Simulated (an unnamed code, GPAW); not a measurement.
## Dielectric function and optical constants of BeH2S2 (model structure)

Aim: the dielectric function of BeH2S2 (model structure), and the optical constants that follow from it. The structure is a model built here, which may or may not match a known phase. It was built so: All Mg replaced by Be and O replaced by S in the C2/m structure of MgH2O2. The cell is first relaxed with the unnamed code.

Calculated with GPAW 26.7.0; DFT, RPBE, plane-wave PAW (GPAW data sets), scalar-relativistic, RPA, optical limit.

## (1) Set-up

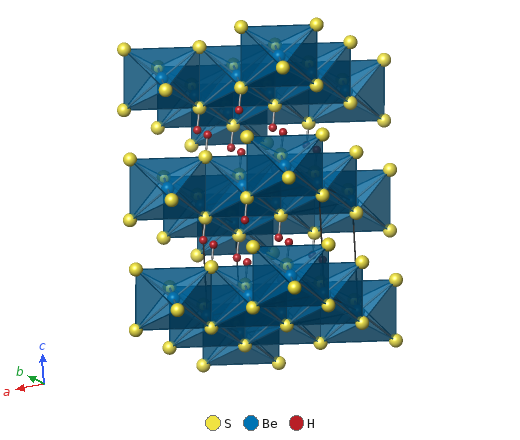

Start, viewed from a free direction; sulfur yellow, beryllium blue, hydrogen red. 1×2×2 cells are drawn. This picture shows the conventional cell, with its axes. Some periodic images of atoms are drawn too.

Coordinates:

```cif
data_structure
_symmetry_space_group_name_H-M 'P 1'
_symmetry_Int_Tables_number 1
_cell_length_a 3.4271
_cell_length_b 3.4271
_cell_length_c 5.2027
_cell_angle_alpha 90.000
_cell_angle_beta 90.000
_cell_angle_gamma 60.000
_cell_volume 52.92
loop_
_atom_site_label
_atom_site_type_symbol
_atom_site_fract_x
_atom_site_fract_y
_atom_site_fract_z
_atom_site_occupancy
S1 S 0.66670 0.66670 0.21870 1
S2 S 0.33330 0.33330 0.78130 1
Be3 Be 0.00000 0.00000 0.00000 1
H4 H 0.63840 0.63840 0.41610 1
H5 H 0.36160 0.36160 0.58390 1
```

## (2) Relaxation

The structure was built or cut out here, so it is relaxed before any spectrum is computed.

This step: DFT, RPBE, plane-wave PAW, default files, scalar-relativistic, relaxation (unnamed code).

Contents of input.yaml:

```yaml
crystal:
  lattice:
    - [2.96794816, -1.71354567, 0.0]
    - [2.96794816, 1.71354567, 0.0]
    - [0.0, 0.0, 5.20269045]
  atoms:
    - { symbol: S, position: [0.6667, 0.6667, 0.2187] }
    - { symbol: S, position: [0.3333, 0.3333, 0.7813] }
    - { symbol: Be, position: [0.0, 0.0, 0.0] }
    - { symbol: H, position: [0.6384, 0.6384, 0.4161] }
    - { symbol: H, position: [0.3616, 0.3616, 0.5839] }
kpoints:
  mp_grid: { grid: [8, 8, 5] }
scf:
  occupations: { method: fermi_dirac, width: 0.05 }
hamiltonian:
  xc: rpbe
output:
  forces: true
  stress: true
relax:
  f_tol: 0.02
  max_steps: 50
  cell: {}
```

Launch:

```bash
dft run input.yaml --threads 1 --pin off --max-ram 4096MiB --backend cpu --events-out ev --progress --plain --runs-dir out
```

Numbers of over 12 decimals in the logs are rounded to 6 here.

Output:

```text
Engine: dft, aarch64-unknown-linux-gnu
Pseudopotentials: kind: paw
Pseudopotential: S, paw, valence charge 6, recommended cutoff 420 eV (normal), S.paw
Pseudopotential: Be, paw, valence charge 2, recommended cutoff 420 eV (normal), Be.paw
Pseudopotential: H, paw, valence charge 1, recommended cutoff 420 eV (normal), H.paw
Functional definition: RPBE
  parameter kappa = 0.804
  parameter beta = 0.066725
  exchange = rpbe_x(kappa = kappa, mu = beta*pi^2/3)
  correlation = pbe_c(beta = beta)
Crystal: 5 atoms, lattice volume = 52.919 Å³
Basis set: ecut = 420 eV, 1037 PW (Γ), exchange–correlation on 48×48×72 points (8 copies of the dense FFT grid, shifted against one another)
Bands: 13, of which v1, the nominal top of the filled ones, is band 8 counted from 1 (7 counted from 0)
Symmetry: 4 space group operations
Space group: C2/m (ITA 12), of the structure as read, at distance tolerance 3.8e-5 Å
k-points: 93 of 320
Non-local potential: S, projectors of the file, l = 0: 2, l = 1: 2, l = 2: 2
Non-local potential: Be, projectors of the file, l = 0: 2, l = 1: 2, l = 2: 1
Non-local potential: H, projectors of the file, l = 0: 2, l = 1: 1
PAW form: soft (Blöchl's): semilocal exchange-correlation on the pseudo side does not see the compensation charge
PAW frozen core: S, regenerated for the run's functional, and the local potential with it (the file was generated under x = pbe(κ = 0.804, μ = 0.219515), c = pbe(β = 0.066725))
PAW frozen core: Be, regenerated for the run's functional, and the local potential with it (the file was generated under x = pbe(κ = 0.804, μ = 0.219515), c = pbe(β = 0.066725))
PAW one-centre angular grid: S, 110 points (default); XC on 64 Gauss nodes
PAW one-centre angular grid: Be, 110 points (default); XC on 64 Gauss nodes
PAW one-centre angular grid: H, 110 points (default); XC on 64 Gauss nodes
Initial density: superposition of atomic densities (neutral atoms: chi_scale 0, normalization atom), corrected by the library's trained network
Initial wavefunctions: pseudopotential atomic-orbital guess
Functional: x = rpbe, c = pbe(β = 0.066725)
SCF iter   1: F=—  HF=-1933.154607 eV  |F-HF|=—  |Δ(HF+E_count)|=         —  Δρ=5.70e-3  dr2=1.48e-2  ethr=1.77e-3  ⟨swp⟩=6.0  Hψ=8643  notcnv=0
preconditioner: auto → none  [insulator: Δε(μ)=3.378 eV  Ē_g=12.802 eV  σ=0.050 eV  W_gap=1.00  n_scr=8 (ndim 8)  ℏωp=20.4 eV  f_vac=0.000  D(μ)=0.00/eV (n_scr^D=0)  ε∞_Penn≈3.5]
SCF iter   2: F=—  HF=-1933.147655 eV  |F-HF|=—  |Δ(HF+E_count)|=   6.95e-3  Δρ=2.23e-3  dr2=3.94e-3  ethr=9.27e-5  ⟨swp⟩=2.6  Hψ=2710  notcnv=0  defer=92
SCF iter   3: F=—  HF=-1933.144468 eV  |F-HF|=—  |Δ(HF+E_count)|=   3.19e-3  Δρ=1.36e-3  dr2=7.28e-4  ethr=2.46e-5  ⟨swp⟩=2.1  Hψ=1615  notcnv=0  defer=92
SCF iter   4: F=—  HF=-1933.144650 eV  |F-HF|=—  |Δ(HF+E_count)|=   1.82e-4  Δρ=6.18e-4  dr2=1.47e-4  ethr=4.55e-6  ⟨swp⟩=2.7  Hψ=1712  notcnv=0  defer=92
SCF iter   5: F=—  HF=-1933.144853 eV  |F-HF|=—  |Δ(HF+E_count)|=   2.04e-4  Δρ=2.05e-4  dr2=2.28e-5  ethr=9.22e-7  ⟨swp⟩=2.9  Hψ=1969  notcnv=0  defer=92
SCF iter   6: F=—  HF=-1933.144958 eV  |F-HF|=—  |Δ(HF+E_count)|=   1.04e-4  Δρ=3.98e-5  dr2=7.92e-7  ethr=1.42e-7  ⟨swp⟩=2.8  Hψ=1929  notcnv=0  defer=92
SCF iter   7: F=-1933.144959 eV  HF=-1933.144959 eV  |F-HF|=1.22e-9  |Δ(HF+E_count)|=   9.12e-7  Δρ=3.61e-6  dr2=1.44e-8  ethr=6.25e-10  ⟨swp⟩=3.2  Hψ=4798  notcnv=0
SCF 1 converged in 7 iterations: F = -1933.144959 eV  dr2 = 1.44e-8
  greatest PAW one-centre occupation: 0.884 electrons in one spin orbital (limit 2), on the S atom at site 1 (counted from 0), in its partial waves of l = 0
relax step   1: F+E_penalty+E_count = -1933.14495885 eV  Δ(F+E_penalty+E_count) = +0.000e0 eV  max|allowed force component| = 1.813e1 eV/Å  Δτ_max = 0.0000 Å  P = +47.214 GPa  Ω = 52.919 Å³  (7 SCF iters, dr2 threshold 1.00e-7 eV, accepted)
Crystal: 5 atoms, lattice volume = 58.627 Å³
Basis set: ecut = 420 eV, 1117 PW (Γ), exchange–correlation on 48×48×72 points (8 copies of the dense FFT grid, shifted against one another)
Initial density: handed on by an earlier stage of this run
Initial wavefunctions: those handed on with the density
iter 1 solved again at ethr=2.84e-3 eV; its pass at ethr=3.10e-3 eV (dr2=4.54e-1 eV) is discarded
SCF iter   1: F=—  HF=-1937.057329 eV  |F-HF|=—  |Δ(HF+E_count)|=         —  Δρ=3.38e-2  dr2=4.57e-1  ethr=2.84e-3  ⟨swp⟩=1.0  Hψ=9849  notcnv=0
preconditioner: auto → none  [insulator: Δε(μ)=3.109 eV  Ē_g=12.048 eV  σ=0.050 eV  W_gap=1.00  n_scr=8 (ndim 8)  ℏωp=19.4 eV  f_vac=0.028  D(μ)=0.00/eV (n_scr^D=0)  ε∞_Penn≈3.6]
SCF iter   2: F=—  HF=-1936.950297 eV  |F-HF|=—  |Δ(HF+E_count)|=   1.07e-1  Δρ=1.21e-2  dr2=1.09e-1  ethr=2.84e-3  ⟨swp⟩=2.3  Hψ=2253  notcnv=0  defer=1
SCF iter   3: F=—  HF=-1936.932601 eV  |F-HF|=—  |Δ(HF+E_count)|=   1.77e-2  Δρ=7.16e-3  dr2=2.33e-2  ethr=6.78e-4  ⟨swp⟩=2.1  Hψ=2348  notcnv=0  defer=88
SCF iter   4: F=—  HF=-1936.928798 eV  |F-HF|=—  |Δ(HF+E_count)|=   3.80e-3  Δρ=9.99e-4  dr2=3.19e-4  ethr=1.46e-4  ⟨swp⟩=2.2  Hψ=2062  notcnv=0  defer=92
SCF iter   5: F=—  HF=-1936.928969 eV  |F-HF|=—  |Δ(HF+E_count)|=   1.71e-4  Δρ=2.49e-4  dr2=2.11e-5  ethr=1.99e-6  ⟨swp⟩=2.6  Hψ=1867  notcnv=0  defer=91
SCF iter   6: F=-1936.928984 eV  HF=-1936.928983 eV  |F-HF|=3.71e-7  |Δ(HF+E_count)|=   1.47e-5  Δρ=2.77e-5  dr2=4.22e-7  ethr=3.12e-9  ⟨swp⟩=3.9  Hψ=5300  notcnv=0
SCF 2 converged in 6 iterations: F = -1936.928984 eV  dr2 = 4.22e-7
  greatest PAW one-centre occupation: 0.871 electrons in one spin orbital (limit 2), on the S atom at site 1 (counted from 0), in its partial waves of l = 0
relax step   2: F+E_penalty+E_count = -1936.92898370 eV  Δ(F+E_penalty+E_count) = -3.784e0 eV  max|allowed force component| = 5.568e0 eV/Å  Δτ_max = 0.0959 Å  P = +17.685 GPa  Ω = 58.627 Å³  energy of the carried Pulay correction = -5.400e-3 eV  (6 SCF iters, dr2 threshold 5.00e-7 eV, accepted)
Crystal: 5 atoms, lattice volume = 62.132 Å³
Basis set: ecut = 420 eV, 1195 PW (Γ), exchange–correlation on 48×48×72 points (8 copies of the dense FFT grid, shifted against one another)
iter 1 solved again at ethr=8.17e-4 eV; its pass at ethr=3.10e-3 eV (dr2=1.31e-1 eV) is discarded
SCF iter   1: F=—  HF=-1937.757030 eV  |F-HF|=—  |Δ(HF+E_count)|=         —  Δρ=1.83e-2  dr2=1.26e-1  ethr=8.17e-4  ⟨swp⟩=1.0  Hψ=9101  notcnv=0
preconditioner: auto → none  [insulator: Δε(μ)=3.178 eV  Ē_g=11.593 eV  σ=0.050 eV  W_gap=1.00  n_scr=8 (ndim 8)  ℏωp=18.8 eV  f_vac=0.019  D(μ)=0.00/eV (n_scr^D=0)  ε∞_Penn≈3.6]
[...]
relax step  15: F+E_penalty+E_count = -1937.97281630 eV  Δ(F+E_penalty+E_count) = -3.270e-3 eV  max|allowed force component| = 8.858e-2 eV/Å  Δτ_max = 0.0765 Å  P = +0.250 GPa  Ω = 80.117 Å³  energy of the carried Pulay correction = -2.609e-3 eV  (6 SCF iters, dr2 threshold 1.24e-7 eV, accepted)
relax step  16: F+E_penalty+E_count = -1937.97335001 eV  Δ(F+E_penalty+E_count) = -5.337e-4 eV  max|allowed force component| = 3.348e-2 eV/Å  Δτ_max = 0.0289 Å  P = +0.040 GPa  Ω = 81.555 Å³  energy of the carried Pulay correction = -3.217e-3 eV  (6 SCF iters, dr2 threshold 5.00e-7 eV, accepted)
relax step  17: F+E_penalty+E_count = -1937.97306821 eV  Δ(F+E_penalty+E_count) = +2.818e-4 eV  max|allowed force component| = 6.052e-2 eV/Å  Δτ_max = 0.0135 Å  P = +0.032 GPa  Ω = 82.162 Å³  energy of the carried Pulay correction = -3.469e-3 eV  (6 SCF iters, dr2 threshold 7.01e-8 eV, rejected (line search))
relax step  18: F+E_penalty+E_count = -1937.97341851 eV  Δ(F+E_penalty+E_count) = -6.850e-5 eV  max|allowed force component| = 3.990e-3 eV/Å  Δτ_max = 0.0051 Å  P = +0.026 GPa  Ω = 81.780 Å³  energy of the carried Pulay correction = -3.311e-3 eV  (8 SCF iters, accepted)
relax step  19: F+E_penalty+E_count = -1937.97326440 eV  Δ(F+E_penalty+E_count) = +1.541e-4 eV  max|allowed force component| = 1.408e-2 eV/Å  Δτ_max = 0.0092 Å  P = -0.011 GPa  Ω = 82.248 Å³  energy of the carried Pulay correction = -3.519e-3 eV  (6 SCF iters, dr2 threshold 1.13e-8 eV, accepted)
relax step  20: F+E_penalty+E_count = -1937.97884386 eV  Δ(F+E_penalty+E_count) = -5.579e-3 eV  max|allowed force component| = 1.024e-2 eV/Å  Δτ_max = 0.0000 Å  P = +0.017 GPa  Ω = 82.248 Å³  stress off target by 8.42e-2 GPa  SCF on the basis re-selected at this cell (its energy is not comparable with the rows above)  (8 SCF iters)
relax step  21: F+E_penalty+E_count = -1937.97880877 eV  Δ(F+E_penalty+E_count) = +3.509e-5 eV  max|allowed force component| = 4.284e-2 eV/Å  Δτ_max = 0.0397 Å  P = +0.199 GPa  Ω = 83.835 Å³  energy of the carried Pulay correction = -5.337e-4 eV  (7 SCF iters, dr2 threshold 1.77e-8 eV, accepted)
relax step  22: F+E_penalty+E_count = -1937.97882400 eV  Δ(F+E_penalty+E_count) = -1.522e-5 eV  max|allowed force component| = 1.092e-2 eV/Å  Δτ_max = 0.0093 Å  P = +0.017 GPa  Ω = 84.513 Å³  energy of the carried Pulay correction = -7.890e-4 eV  (5 SCF iters, dr2 threshold 3.72e-7 eV, accepted)
relax step  23: F+E_penalty+E_count = -1937.97881714 eV  Δ(F+E_penalty+E_count) = +6.852e-6 eV  max|allowed force component| = 3.996e-4 eV/Å  Δτ_max = 0.0049 Å  P = +0.002 GPa  Ω = 84.610 Å³  energy of the carried Pulay correction = -8.237e-4 eV  (5 SCF iters, dr2 threshold 1.49e-8 eV, accepted)
relax step  24: F+E_penalty+E_count = -1937.97868952 eV  Δ(F+E_penalty+E_count) = +1.276e-4 eV  max|allowed force component| = 8.425e-4 eV/Å  Δτ_max = 0.0081 Å  P = +0.003 GPa  Ω = 84.995 Å³  energy of the carried Pulay correction = -9.678e-4 eV  (8 SCF iters, accepted)
Basis set: ecut = 420 eV, 1639 PW (Γ), exchange–correlation on 48×48×108 points (8 copies of the dense FFT grid, shifted against one another)
iter 1 solved again at ethr=9.44e-6 eV; its pass at ethr=3.10e-3 eV (dr2=1.51e-3 eV) is discarded
SCF iter   1: F=—  HF=-1937.978960 eV  |F-HF|=—  |Δ(HF+E_count)|=         —  Δρ=1.34e-4  dr2=1.90e-6  ethr=9.44e-6  ⟨swp⟩=2.1  Hψ=10946  notcnv=0
eigensolver tolerance schedule: the retry pair's looser diagonalisation over-reported the residual by 793.23 of it (diagonalisation noise at an unbounded share of the residual, at the tolerance the schedule requests for it); recorded, not acted on — ethr = c·dr2/N_el stays at c = 1.0e-1
preconditioner: auto → none  [insulator: Δε(μ)=2.465 eV  Ē_g=11.065 eV  σ=0.050 eV  W_gap=1.00  n_scr=10 (ndim 8)  ℏωp=16.1 eV  f_vac=0.199  D(μ)=0.00/eV (n_scr^D=0)  ε∞_Penn≈3.1]
SCF iter   2: F=—  HF=-1937.979424 eV  |F-HF|=—  |Δ(HF+E_count)|=   4.64e-4  Δρ=6.92e-5  dr2=1.58e-6  ethr=1.19e-8  ⟨swp⟩=3.1  Hψ=2666  notcnv=0
SCF iter   3: F=—  HF=-1937.979508 eV  |F-HF|=—  |Δ(HF+E_count)|=   8.34e-5  Δρ=5.46e-5  dr2=1.96e-7  ethr=9.87e-9  ⟨swp⟩=2.1  Hψ=1812  notcnv=0
SCF iter   4: F=—  HF=-1937.979641 eV  |F-HF|=—  |Δ(HF+E_count)|=   1.33e-4  Δρ=2.22e-5  dr2=6.56e-8  ethr=1.23e-9  ⟨swp⟩=2.8  Hψ=2221  notcnv=0
SCF iter   5: F=—  HF=-1937.979666 eV  |F-HF|=—  |Δ(HF+E_count)|=   2.49e-5  Δρ=2.06e-6  dr2=9.78e-9  ethr=4.10e-10  ⟨swp⟩=2.1  Hψ=1958  notcnv=0
SCF iter   6: F=—  HF=-1937.979666 eV  |F-HF|=—  |Δ(HF+E_count)|=   2.92e-8  Δρ=4.70e-7  dr2=5.49e-10  ethr=6.11e-11  ⟨swp⟩=2.3  Hψ=1731  notcnv=0
SCF iter   7: F=-1937.979666 eV  HF=-1937.979666 eV  |F-HF|=6.73e-11  |Δ(HF+E_count)|=  9.75e-10  Δρ=1.02e-7  dr2=1.78e-11  ethr=1.00e-12  ⟨swp⟩=3.7  Hψ=5019  notcnv=0
SCF 25 converged in 7 iterations: F = -1937.979666 eV  dr2 = 1.78e-11
relax step  25: F+E_penalty+E_count = -1937.97966582 eV  Δ(F+E_penalty+E_count) = -9.763e-4 eV  max|allowed force component| = 9.292e-4 eV/Å  Δτ_max = 0.0000 Å  P = -0.001 GPa  Ω = 84.995 Å³  stress off target by 1.26e-2 GPa  SCF on the basis re-selected at this cell (its energy is not comparable with the rows above)  (7 SCF iters)
basis re-selected at this cell: Δ(F+E_penalty+E_count) = -9.763e-4 eV, ΔP = -0.003 GPa vs the last step (what re-selecting the basis moved, of the pressure what is left beyond the Pulay correction that the steps carried, after the strain that the cell walked since its last selection, with what the two solves' SCF thresholds leave and, on support functions, any second-order correction that the steps lacked; it is no measure of the basis error at this ecutwfc). The dense FFT grid was sized anew with the basis: this SCF ran on 24×24×54 points, the steps before it on 24×24×50, so part of this shift can come from that change (see relax.cell in the input reference). [rest of the remark cut]
SCF converged after 7 iterations
Free energy (F): -1937.979666 eV
Harris-Foulkes:  -1937.979666 eV  (|F-HF|=6.73e-11)
Internal energy: -1937.979666 eV  (E = F + TS)
E sigma→0 (E₀):  -1937.979666 eV
Fermi energy:    3.146467 eV
--- Per-component energies (eV) ---
  E_band       = -60.999301
  E_kinetic    = 258.751518
  E_local      = -643.595302  (includes V_loc(G=0)·N_el)
  E_nonlocal   = 62.901191
  E_hartree    = 244.910307
  E_xc         = -231.407053
  E_vxc        = -217.161850  (∫ρ·V_xc dr)
  E_paw        = -1268.359672  (= ΣΔE_a)
  E_vpaw       = -11.713114  (= ΣTr[D̂ρ^β])
  E_aug_tail   = -0.002467  (compensation charges beyond the density's cutoff)
  E_ewald      = -361.098586
  E_core_change = -0.079602  (= ΣΔE_core)
  E_smearing   = -0.000000  (= −TS)
  E_closure    = -0.000000  (closes the sum)
  Σ components = -1937.979666   (vs F -1937.979666, Δ=0.00e0)
--- Forces (eV/Å), atoms counted from 1 ---
  atom   1  S     -0.00045966    -0.00000000     0.00001530
  atom   2  S      0.00045966     0.00000000    -0.00001530
  atom   3  Be     0.00000000     0.00000000     0.00000000
  atom   4  H      0.00002683     0.00000000     0.00092922
  atom   5  H     -0.00002683    -0.00000000    -0.00092922
  max |Σ_I F_I| component: 0.00e0 eV/Å
--- Stress (GPa, compression-positive) ---
       -0.007612       0.000000      -0.005981
        0.000000      -0.004969       0.000000
       -0.005981       0.000000       0.010814
  P = ⅓ Tr σ = -0.0006 GPa (-0.006 kbar)
--- Relaxed structure (22 steps of the walk, 21 accepted, 3 SCFs on fresh bases) ---
  F+E_penalty+E_count = -1937.97966582 eV   max|allowed force component| = 9.292e-4 eV/Å   (the final SCF, on the basis selected at the relaxed cell)
  cell:  # Å, volume = 84.9946 Å³
    - [3.107214, -1.794330, 0.020815]
    - [3.107214, 1.794330, 0.020815]
    - [0.036488, 0, 7.622579]
  atoms:
    - { symbol: S, position: [0.664667, 0.664667, 0.147616] }
    - { symbol: S, position: [0.335333, 0.335333, 0.852384] }
    - { symbol: Be, position: [2.337943093961202e-19, 2.337943093961339e-19, -9.66941648495105e-19] }
    - { symbol: H, position: [0.662285, 0.662285, 0.325521] }
    - { symbol: H, position: [0.337715, 0.337715, 0.674479] }
```

Elapsed: 1.7 min, on 1 thread of Arm Neoverse V2, shared host; peak memory 0.39 GiB.

Relaxation path (22 of 25):

```tsv
step	energy less that of the first step (eV)	largest force component (eV/Å)	pressure (GPa)	volume (Å³)
1	0.0000	18.1283	47.21	52.92
2	-3.7840	5.5680	17.69	58.63
3	-4.5822	1.5246	5.72	62.13
4	-4.6658	0.6056	0.28	66.50
6	-4.7673	0.1660	0.53	71.84
7	-4.7693	0.1277	0.29	72.71
8	-4.7708	0.0207	0.00	73.15
9	-4.7709	0.0160	-0.02	73.27
10	-4.7709	0.0044	0.01	73.24
11*	-4.8105	0.0572	0.33	73.24
12	-4.8194	0.0372	0.20	75.24
14	-4.8246	0.0446	-0.01	77.28
15	-4.8279	0.0886	0.25	80.12
16	-4.8284	0.0335	0.04	81.56
17	-4.8281	0.0605	0.03	82.16
18	-4.8285	0.0040	0.03	81.78
19	-4.8283	0.0141	-0.01	82.25
20*	-4.8339	0.0102	0.02	82.25
22	-4.8339	0.0109	0.02	84.51
23	-4.8339	0.0004	0.00	84.61
24	-4.8337	0.0008	0.00	84.99
25*	-4.8347	0.0009	0.00	84.99
```

Relaxation steps marked * repeat the geometry before them on a plane-wave basis chosen anew for their cell, so energy and pressure can jump there. Other such steps can lie between the rows shown. Relaxation step 17 was tried and not accepted.

Forces are held to the 4 operations that the run works with; a distortion that breaks them can't arise in this run.

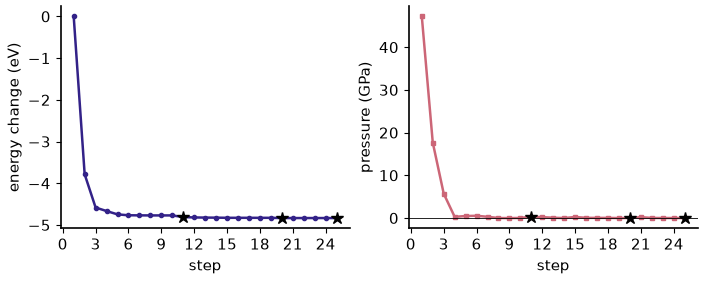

Energy and pressure along the relaxation. Stars mark steps on a basis chosen anew.

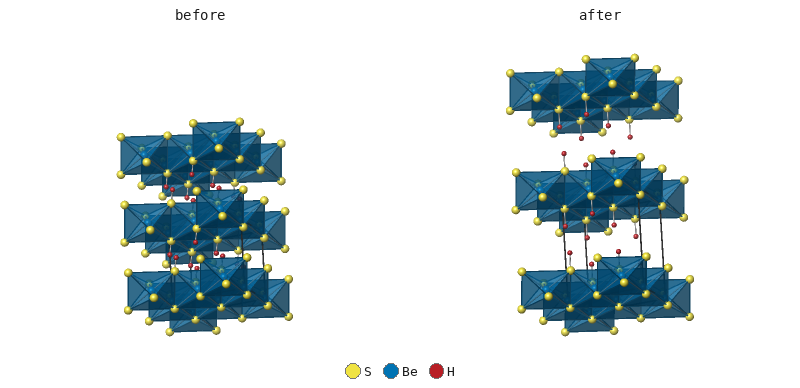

Before and after, at one scale.

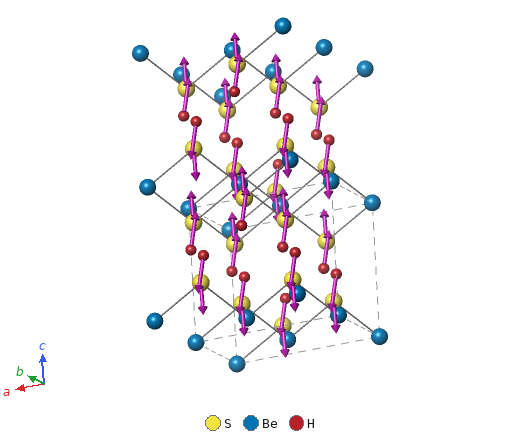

Displacements in the relaxation, exaggerated, measured against the changing cell; the longest in the cell stands for 0.70 Å. 1×2×2 conventional cells are drawn. Some periodic images of atoms are drawn too.

```tsv
cell as run	before	after	change
a (Å)	3.427	3.588	+4.7 %
b (Å)	3.427	3.588	+4.7 %
c (Å)	5.203	7.623	+46.5 %
α (°)	90.00	89.43	-0.6 %
β (°)	90.00	89.43	-0.6 %
volume (Å³/atom)	10.58	17.00	+60.6 %
```

The atoms that moved most (Å, as changes of fractional coordinates times the final cell):

```tsv
atom	dx	dy	dz	length
H5	-0.145	0.000	0.689	0.705
H4	0.145	0.000	-0.689	0.705
S2	0.015	0.000	0.542	0.542
S1	-0.015	0.000	-0.542	0.542
```

Final coordinates:

```xyz
5
Lattice="3.1072 -1.7943 0.0208 3.1072 1.7943 0.0208 0.0365 0.0000 7.6226" Properties=species:S:1:pos:R:3 pbc="T T T"
S     4.1359    0.0000    1.1529
S     2.1150    0.0000    6.5113
Be    0.0000    0.0000    0.0000
H     4.1276    0.0000    2.5089
H     2.1233    0.0000    5.1553
```

The relaxation ends with a largest force component of 9.3e-4 eV/Å and a pressure of 0.00 GPa.

(Part 1 of 2 ends here.)

[Machine, clock and banner lines and Python warnings are left out of the logs.]

[Logs are printed without paths, hosts, clocks, repeated set-up lines and the standing remarks that a program may print on its own settings, such as how far it seeks lower states.]

[Hosts, paths, dates, database ids (printed as entryN), source tags and the programs' standing remarks are cut or masked in the printed files.]
